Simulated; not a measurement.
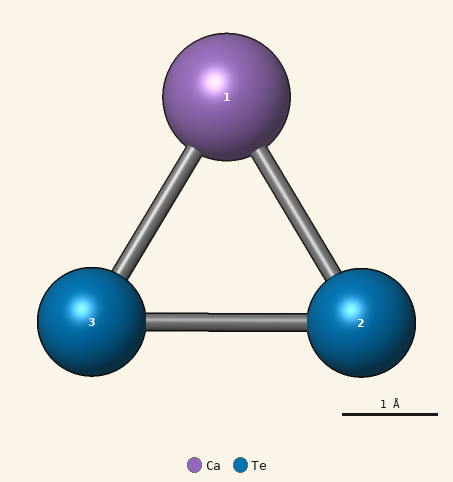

Figure 1. The input geometry (ball-and-stick view, seen at a tilt; atoms are numbered from 1 in the order of the input). Sticks mark near contacts. Bond lengths as drawn: Ca–Te 2.82 Å and Te–Te 2.84 Å.

## Molecular dynamics, with input and output: CaTe₂

CaTe₂, computed with RKS r2SCAN/def2-SVP.

The geometry comes from this level: r2SCAN-D4/def2-TZVP. Figures and captions count atoms from 1; the log counts them from 0 in places.

## Input file
```yaml
crystal:
  periodic: [false, false, false]
  atoms:
    - {symbol: Ca, position_ang: [1.231423, 0.943126, 0.475588]}
    - {symbol: Te, position_ang: [-0.497809, 0.039049, -1.555631]}
    - {symbol: Te, position_ang: [-0.733613, -0.982175, 1.080043]}
basis:
  gaussian: {orbitals: def2-SVP}
hamiltonian: {xc: {name: r2SCAN}}
md: {timestep: 1 fs, n_steps: 15, ensemble: nvt_langevin, temperature: 700, initial_velocities: maxwell_boltzmann, friction: 0.01, seed: 483}
scf: {omitted_lower_state_checks: [starts]}
```

Machine: 4 threads of Intel Xeon @ 2.70GHz, 180 GiB of memory available, shared host.

Launch command:
```bash
dft run in.yaml --threads 4 --pin off --events-out ev --progress --plain --max-ram 3916MiB
```

## Log
```
Functional definition: r2SCAN
  name "r2SCAN"
  cite "Furness, Kaplan, Ning, Perdew & Sun, J. Phys. Chem. Lett. 11, 8208 (2020) doi:10.1021/acs.jpclett.0c02405"
  cite "Furness, Kaplan, Ning, Perdew & Sun, J. Phys. Chem. Lett. 11, 9248 (2020) doi:10.1021/acs.jpclett.0c03077"
  parent r2scan
  parameter k0 = 0.174
  parameter k1 = 0.065
  parameter a1 = 4.9479
  exchange = r2scan_x(k0 = k0, k1 = k1, a1 = a1)
  correlation = r2scan_c
these checks for a lower state are left out or cut short: starts
924 factors; their error is unknown
mean field evaluation 1: about -33027.7484 eV, gradient 1.9e1 eV
mean field evaluation 2: about -33003.7311 eV, gradient 7.1e1 eV
mean field evaluation 4: about -33029.2485 eV, gradient 5.5e0 eV
mean field evaluation 8: about -33029.3731 eV, gradient 8.3e-2 eV
mean field evaluation 16: about -33029.3731 eV, gradient 3.5e-5 eV
mean field -33029.37312210 eV, -1213.8070741239 hartree, gradient 3.5e-5 eV, S^2 0.000000; 0 other end points of the search recorded, 0 dependent functions left out
the calculation of the forces begins
reference -33029.37313698 eV, -1213.8070746709 hartree; 34, 34 occupied and 42, 42 virtual orbitals, 924 factors
md step     0: t =     0.00 fs  T =   466.7 K  F+E_penalty+E_count = -33029.37312210 eV  E_kin = 0.180964 eV  (27 SCF iters)
these checks for a lower state are left out or cut short: starts, cluster_reference, orbital_swaps, neighbouring_geometries, increment
924 factors; their error is unknown
mean field -33029.37326709 eV, -1213.8070794522 hartree, gradient 2.4e-5 eV, S^2 0.000000; 0 other end points of the search recorded, 0 dependent functions left out
[... from here on the field's lines of each further geometry are left out, up to the last ...]
md step     1: t =     1.00 fs  T =   400.3 K  F+E_penalty+E_count = -33029.37326709 eV  E_kin = 0.155232 eV  (31 SCF iters)
md step     2: t =     2.00 fs  T =   346.2 K  F+E_penalty+E_count = -33029.37258682 eV  E_kin = 0.134251 eV  (33 SCF iters)
md step     3: t =     3.00 fs  T =   341.6 K  F+E_penalty+E_count = -33029.37121748 eV  E_kin = 0.132458 eV  (32 SCF iters)
md step     4: t =     4.00 fs  T =   408.8 K  F+E_penalty+E_count = -33029.36918705 eV  E_kin = 0.158505 eV  (32 SCF iters)
md step     5: t =     5.00 fs  T =   388.4 K  F+E_penalty+E_count = -33029.36650761 eV  E_kin = 0.150616 eV  (32 SCF iters)
md step     6: t =     6.00 fs  T =   370.0 K  F+E_penalty+E_count = -33029.36318825 eV  E_kin = 0.143496 eV  (31 SCF iters)
md step     7: t =     7.00 fs  T =   400.1 K  F+E_penalty+E_count = -33029.35905095 eV  E_kin = 0.155147 eV  (31 SCF iters)
md step     8: t =     8.00 fs  T =   332.1 K  F+E_penalty+E_count = -33029.35431040 eV  E_kin = 0.128786 eV  (31 SCF iters)
md step     9: t =     9.00 fs  T =   397.1 K  F+E_penalty+E_count = -33029.34883998 eV  E_kin = 0.153979 eV  (31 SCF iters)
md step    10: t =    10.00 fs  T =   282.4 K  F+E_penalty+E_count = -33029.34322791 eV  E_kin = 0.109522 eV  (32 SCF iters)
md step    11: t =    11.00 fs  T =   232.8 K  F+E_penalty+E_count = -33029.33827889 eV  E_kin = 0.090282 eV  (32 SCF iters)
md step    12: t =    12.00 fs  T =   183.8 K  F+E_penalty+E_count = -33029.33375624 eV  E_kin = 0.071279 eV  (31 SCF iters)
md step    13: t =    13.00 fs  T =   180.7 K  F+E_penalty+E_count = -33029.32963688 eV  E_kin = 0.070066 eV  (32 SCF iters)
md step    14: t =    14.00 fs  T =   162.2 K  F+E_penalty+E_count = -33029.32581345 eV  E_kin = 0.062893 eV  (31 SCF iters)
the calculation of the forces begins
reference -33029.32207975 eV, -1213.8051983523 hartree; 34, 34 occupied and 42, 42 virtual orbitals, 924 factors
these checks for a lower state are left out or cut short: starts
924 factors; their error is unknown
mean field -33029.32206483 eV, -1213.8051978038 hartree, gradient 2.5e-5 eV, S^2 0.000000; 0 other end points of the search recorded, 0 dependent functions left out
the calculation of the forces begins
reference -33029.32207975 eV, -1213.8051983523 hartree; 34, 34 occupied and 42, 42 virtual orbitals, 924 factors
md step    15: t =    15.00 fs  T =   143.4 K  F+E_penalty+E_count = -33029.32206483 eV  E_kin = 0.055607 eV  (15 SCF iters)
```

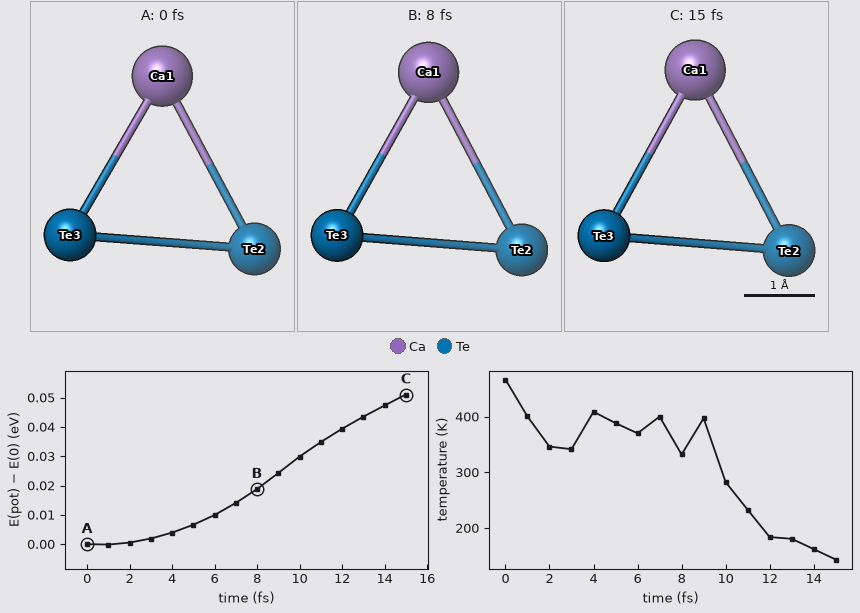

Figure 2. Frames of the molecular dynamics (ball-and-stick, seen at a tilt) above the curves, on which the letters mark them. The trajectory kept here has 16 frames over 15 fs. The temperature starts at 467 K, ranges from 143 to 467 K and averages 239 K over the second half. The potential energy ends 0.051 eV above its first value. After an unweighted best fit of the last frame on the first, the root-mean-square displacement is 0.05 Å.

```
Total energy: -33029.32207975 eV, -1213.8051983523 hartree
Atom 0 at     1.279088     0.998085     0.532280 Å, force    -0.709852    -0.532340    -0.358137 eV/Å
Atom 1 at    -0.514611     0.029609    -1.565530 Å, force     0.394428     0.264658     0.297599 eV/Å
Atom 2 at    -0.736550    -1.006435     1.076342 Å, force     0.315424     0.267682     0.060538 eV/Å
Dipole moment:     1.741441     1.358850     0.711108 e Å
Checks for a lower state left out: starts
```

## Trajectory as extended XYZ (Å, eV, eV/Å), 16 frames, from step=0 to step=15
```
3
Properties=species:S:1:pos:R:3:forces:R:3 step=0 time_fs=0.0 energy=-33029.37312 temperature=466.7
Ca    1.2314    0.9431    0.4756    0.0309   0.0236   0.0120
Te   -0.4978    0.0390   -1.5556    0.0001   0.0557  -0.1803
Te   -0.7336   -0.9822    1.0800   -0.0310  -0.0793   0.1683
3
Properties=species:S:1:pos:R:3:forces:R:3 step=1 time_fs=1.0 energy=-33029.37327 temperature=400.3
Ca    1.2346    0.9487    0.4800   -0.0356  -0.0244  -0.0233
Te   -0.4993    0.0387   -1.5568    0.0373   0.0744  -0.1334
Te   -0.7332   -0.9837    1.0798   -0.0018  -0.0500   0.1568
3
Properties=species:S:1:pos:R:3:forces:R:3 step=2 time_fs=2.0 energy=-33029.37259 temperature=346.2
Ca    1.2381    0.9534    0.4844   -0.0977  -0.0694  -0.0567
Te   -0.5006    0.0379   -1.5575    0.0726   0.0934  -0.0929
Te   -0.7331   -0.9850    1.0796    0.0251  -0.0239   0.1496
3
Properties=species:S:1:pos:R:3:forces:R:3 step=3 time_fs=3.0 energy=-33029.37122 temperature=341.6
Ca    1.2417    0.9576    0.4887   -0.1562  -0.1123  -0.0871
Te   -0.5020    0.0371   -1.5579    0.1053   0.1120  -0.0584
Te   -0.7332   -0.9863    1.0792    0.0509   0.0003   0.1455
3
Properties=species:S:1:pos:R:3:forces:R:3 step=4 time_fs=4.0 energy=-33029.36919 temperature=408.8
Ca    1.2449    0.9620    0.4930   -0.2151  -0.1559  -0.1170
Te   -0.5038    0.0366   -1.5583    0.1376   0.1304  -0.0239
Te   -0.7338   -0.9878    1.0786    0.0775   0.0255   0.1408
3
Properties=species:S:1:pos:R:3:forces:R:3 step=5 time_fs=5.0 energy=-33029.36651 temperature=388.4
Ca    1.2478    0.9667    0.4973   -0.2743  -0.2000  -0.1470
Te   -0.5056    0.0358   -1.5592    0.1697   0.1477   0.0137
Te   -0.7346   -0.9894    1.0781    0.1046   0.0522   0.1333
3
Properties=species:S:1:pos:R:3:forces:R:3 step=6 time_fs=6.0 energy=-33029.36319 temperature=370.0
Ca    1.2510    0.9712    0.5011   -0.3326  -0.2438  -0.1757
Te   -0.5074    0.0350   -1.5602    0.2006   0.1642   0.0510
Te   -0.7353   -0.9909    1.0777    0.1320   0.0796   0.1247
3
Properties=species:S:1:pos:R:3:forces:R:3 step=7 time_fs=7.0 energy=-33029.35905 temperature=400.1
Ca    1.2549    0.9757    0.5050   -0.3920  -0.2886  -0.2045
Te   -0.5090    0.0341   -1.5611    0.2317   0.1808   0.0883
Te   -0.7357   -0.9924    1.0775    0.1602   0.1078   0.1162
3
Properties=species:S:1:pos:R:3:forces:R:3 step=8 time_fs=8.0 energy=-33029.35431 temperature=332.1
Ca    1.2589    0.9805    0.5086   -0.4491  -0.3324  -0.2311
Te   -0.5102    0.0332   -1.5620    0.2610   0.1968   0.1225
Te   -0.7359   -0.9938    1.0772    0.1882   0.1356   0.1086
3
Properties=species:S:1:pos:R:3:forces:R:3 step=9 time_fs=9.0 energy=-33029.34884 temperature=397.1
Ca    1.2633    0.9852    0.5120   -0.5055  -0.3760  -0.2562
Te   -0.5113    0.0323   -1.5625    0.2893   0.2136   0.1517
Te   -0.7361   -0.9952    1.0766    0.2162   0.1624   0.1045
3
Properties=species:S:1:pos:R:3:forces:R:3 step=10 time_fs=10.0 energy=-33029.34323 temperature=282.4
Ca    1.2673    0.9892    0.5153   -0.5565  -0.4157  -0.2785
Te   -0.5122    0.0314   -1.5631    0.3146   0.2286   0.1781
Te   -0.7363   -0.9970    1.0759    0.2419   0.1872   0.1005
3
Properties=species:S:1:pos:R:3:forces:R:3 step=11 time_fs=11.0 energy=-33029.33828 temperature=232.8
Ca    1.2706    0.9923    0.5181   -0.5982  -0.4487  -0.2957
Te   -0.5126    0.0309   -1.5637    0.3340   0.2386   0.2031
Te   -0.7364   -0.9992    1.0754    0.2642   0.2101   0.0926
3
Properties=species:S:1:pos:R:3:forces:R:3 step=12 time_fs=12.0 energy=-33029.33376 temperature=183.8
Ca    1.2735    0.9945    0.5212   -0.6329  -0.4757  -0.3118
Te   -0.5129    0.0306   -1.5642    0.3510   0.2469   0.2270
Te   -0.7365   -1.0012    1.0753    0.2819   0.2289   0.0848
3
Properties=species:S:1:pos:R:3:forces:R:3 step=13 time_fs=13.0 energy=-33029.32964 temperature=180.7
Ca    1.2758    0.9959    0.5248   -0.6616  -0.4969  -0.3285
Te   -0.5135    0.0302   -1.5648    0.3671   0.2541   0.2511
Te   -0.7364   -1.0031    1.0753    0.2944   0.2428   0.0774
3
Properties=species:S:1:pos:R:3:forces:R:3 step=14 time_fs=14.0 energy=-33029.32581 temperature=162.2
Ca    1.2776    0.9968    0.5285   -0.6866  -0.5150  -0.3442
Te   -0.5141    0.0298   -1.5654    0.3815   0.2595   0.2759
Te   -0.7364   -1.0049    1.0758    0.3051   0.2556   0.0683
3
Properties=species:S:1:pos:R:3:forces:R:3 step=15 time_fs=15.0 energy=-33029.32207 temperature=143.4
Ca    1.2791    0.9981    0.5323   -0.7099  -0.5323  -0.3581
Te   -0.5146    0.0296   -1.5655    0.3944   0.2647   0.2976
Te   -0.7366   -1.0064    1.0763    0.3154   0.2677   0.0605
```

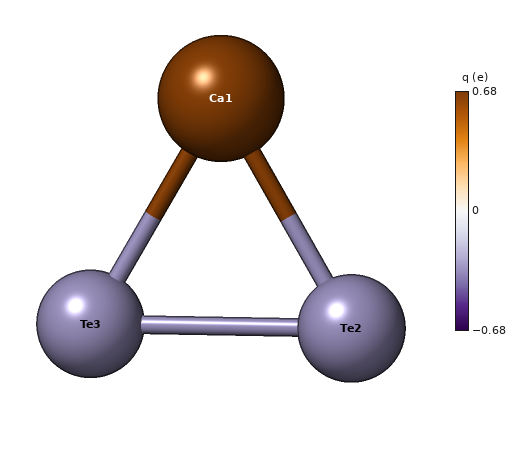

Figure 3. Mulliken charges, as the colour of each atom (ball-and-stick view, seen at a tilt; atoms are numbered from 1 in the order of the input). By element: Ca +0.65 and Te −0.32 e.

## Summary

| quantity | value |
| --- | --- |
| outcome | finished |
| mean temperature over the second half | 239 K |
| trajectory | 15 steps, 15 fs |
| ensemble | nvt_langevin |
| temperature in the input | 700 K |
| time step | 1 fs |
| potential energy (last step) | −33029.3221 eV |
| SCF solution under orbital rotations (last step) | stable |
| largest force (length of the vector) (last step) | 0.957 eV/Å |
| dipole moment (last step) | 11.15 D |
| wall time | 25 s (CPU time 88 s) |
| peak memory | 0.34 GiB |

## Notes

So short a trajectory is not equilibrated. The logged temperature at the start can lie below the typed one, since it is counted over all degrees of freedom. The temperature stays far from the 700 K of the thermostat over the second half: the run isn't equilibrated.
